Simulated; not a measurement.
# Which axis? Three views of Fe₂O₃

Hematite (Fe₂O₃) (space group R3̄c, No. 167); a = 5.010 Å and c = 13.452 Å. The picture shows the structure after relaxing cell and atoms with PBEsol.

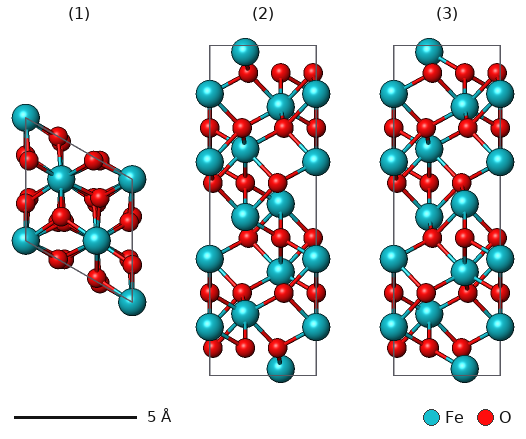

## Read from the plot

1. Which panel looks down c?

## Answers

1. Panel (1). Down c the outline of a hexagonal cell is a rhombus with angles of 60° and 120°, 5.01 Å on a side. The other two show rectangles of 4.34 by 13.45 Å, since a and b make an angle of 120° and so one of them is seen foreshortened.

Atoms that lie behind one another merge in such a view: the 46 balls drawn show at 36 places down a, 36 places down b and 28 places down c.

Measured cost: 4.8 min on 8 threads of Arm Neoverse V1, shared host (cell relaxation, PBEsol, spin-polarised, Fe2O3, 10 atoms, k-mesh 6×6×6, cutoff 1224.5 eV).
